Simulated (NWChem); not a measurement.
**HNO (nitroxyl) at M06-2X/def2-TZVPPD**

Aim: the energy change on altering one bond length of HNO (nitroxyl) at M06-2X/def2-TZVPPD, from 2 runs. 

Program for the calculation: NWChem 7.3.0.

3 further runs of the same task are left out: 3 set aside as unsound or not needed. Runs told in other sessions of the task aren't counted.

**Experimental background.**

From NIST CCCBDB, for the gas: dipole moment 1.67 D.

How close the calculation comes is told below.

## 1. Starting point

HNO has 3 atoms, charge 0, and is taken as a singlet. As SMILES, `N=O`. The shape is that of a PBE0-D4/def2-TZVP optimisation.

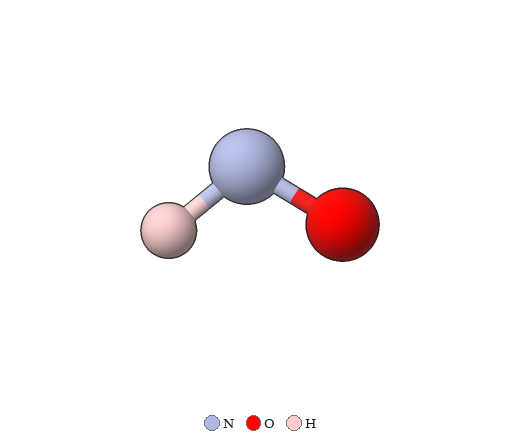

The structure, seen from a chosen angle (nitrogen light blue, oxygen red, hydrogen pink).

## 2. Energy and gradient at M06-2X/def2-TZVPPD

The input, hno.nw:

```
start hno
title "HNO"
memory 2200 mb
geometry units angstroms noautosym nocenter noautoz
  N     -0.283700     0.312790    -0.117160
  O      0.755300     0.397200     0.456500
  H     -0.471600    -0.709980    -0.339350
end
basis spherical bse
  * library def2-TZVPPD
end
dft
  xc m06-2x
  grid fine
  convergence energy 1e-08
  iterations 100
  mulliken
  noprint "final vectors analysis"
end
task dft gradient
```

Launch:

```console
$ nwchem hno.nw > hno.out
```

The program printed:

```text
[...]
          Wavefunction type:  closed shell.
          No. of atoms     :     3
          No. of electrons :    16
[...]
          Charge           :     0
          Spin multiplicity:     1
[...]
          AO basis - number of functions:    94
[...]
              XC Information
              --------------
                       M06-2X Method XC Functional
                     Hartree-Fock (Exact) Exchange  0.540
                        M06-2X Exchange Functional  1.000
                      M06-2X Correlation Potential  1.000
[...]
 d= 0,ls=0.0,diis     1   -130.4223405870 -1.61D+02  6.84D-03  5.61D-01     0.7
[...]
 d= 0,ls=0.0,diis     8   -130.4757846001 -5.30D-09  2.31D-06  3.74D-07     4.6
         Total DFT energy =     -130.475784600089
      One electron energy =     -238.499123427809
           Coulomb energy =       93.029314437182
    Exchange-Corr. energy =      -15.703169543157
 Nuclear repulsion energy =       30.697193933695
[...]
      Total Density - Mulliken Population Analysis
     ---------------------------------------------
    Atom       Charge   Shell Charges
 -----------   ------   -------------------------------------------------------
    1 N    7     6.94   0.82  1.15  0.61  0.86  0.31  0.04  1.39  1.32  0.36  0.02  0.07 -0.02  0.01
    2 O    8     8.24   0.79  1.18  0.62  0.93  0.42 -0.01  1.83  1.76  0.65  0.01  0.01  0.04  0.01  0.00
    3 H    1     0.81   0.27  0.45  0.06  0.01  0.02  0.00  0.00
[...]
  wavefunction    = closed shell
                         DFT ENERGY GRADIENTS
    atom               coordinates                        gradient
                 x          y          z           x          y          z
   1 N      -0.536115   0.591087  -0.221400   -0.001614   0.003102  -0.000511
   2 O       1.427310   0.750599   0.862660    0.003222   0.001086   0.001876
   3 H      -0.891195  -1.341668  -0.641279   -0.001608  -0.004187  -0.001365
[...]
```

Run time: 9.3 s. Hardware: 1 thread of AMD EPYC 9B45 (Zen 5), shared host; peak memory 0.12 GiB.

## 3. The distorted shape: a single-point energy at M06-2X/def2-TZVPPD

The input, struct.nw:

```
start struct
memory 2200 mb

geometry units au noautosym nocenter noautoz
  N   -0.42958010   1.17097257  -0.09542361
  O    1.53384534   1.33048435   0.98863668
  H   -0.89119484  -1.34166775  -0.64127856
end

basis spherical bse
  N library def2-TZVPPD
  O library def2-TZVPPD
  H library def2-TZVPPD
end

dft
  xc m06-2x
  mult 1
  grid fine
  convergence energy 1e-08
  maxiter 100
  mulliken
end

task dft energy
```

Launch:

```console
$ nwchem struct.nw > struct.out
```

The program printed:

```text
[...]
          Wavefunction type:  closed shell.
          No. of atoms     :     3
          No. of electrons :    16
[...]
          Charge           :     0
          Spin multiplicity:     1
[...]
          AO basis - number of functions:    94
[...]
              XC Information
              --------------
                       M06-2X Method XC Functional
                     Hartree-Fock (Exact) Exchange  0.540
                        M06-2X Exchange Functional  1.000
                      M06-2X Correlation Potential  1.000
[...]
 d= 0,ls=0.0,diis     1   -130.3793813828 -1.60D+02  7.59D-03  6.83D-01     0.7
[...]
 d= 0,ls=0.0,diis    10   -130.4450633697 -9.56D-09  9.64D-07  9.35D-09     5.7
         Total DFT energy =     -130.445063369652
      One electron energy =     -236.242905850286
           Coulomb energy =       91.779436469005
    Exchange-Corr. energy =      -15.587305806820
 Nuclear repulsion energy =       29.605711818449
[...]
      Total Density - Mulliken Population Analysis
     ---------------------------------------------
    Atom       Charge   Shell Charges
 -----------   ------   -------------------------------------------------------
    1 N    7     6.91   0.82  1.15  0.64  0.89  0.31  0.01  1.31  1.29  0.40  0.02  0.07 -0.01  0.01
    2 O    8     8.22   0.79  1.18  0.62  0.93  0.42  0.00  1.82  1.76  0.62  0.01  0.01  0.04  0.01  0.00
    3 H    1     0.87   0.20  0.46  0.18  0.00  0.02  0.01  0.00
[...]
```

It took 6.3 s on 1 thread of AMD EPYC 9B45 (Zen 5), shared host; peak memory 0.11 GiB.

## 4. What came out

At M06-2X/def2-TZVPPD:

```
                                                         quantity          value
                                        first shape: total energy  -130.47578 Eh
                                       first shape: dipole moment         1.68 D
                            first shape: largest force on an atom     0.241 eV/Å
                                    distorted shape: total energy  -130.44506 Eh
                                   distorted shape: dipole moment         0.95 D
                                     distorted shape: HOMO energy       -8.64 eV
                                     distorted shape: LUMO energy       -1.56 eV
                                   distorted shape: HOMO–LUMO gap        7.09 eV
energy change with the N1–H3 bond stretched from 1.063 to 1.382 Å       0.836 eV
```

In words: With the N1–H3 bond stretched from 1.063 to 1.382 Å the energy rises by 0.84 eV (80.7 kJ/mol). The first shape isn't relaxed at this level, so the change isn't measured from a minimum. The measured dipole moment is 1.67 D (NIST CCCBDB); the computed value is 0.01 D (0.8 %) too high.
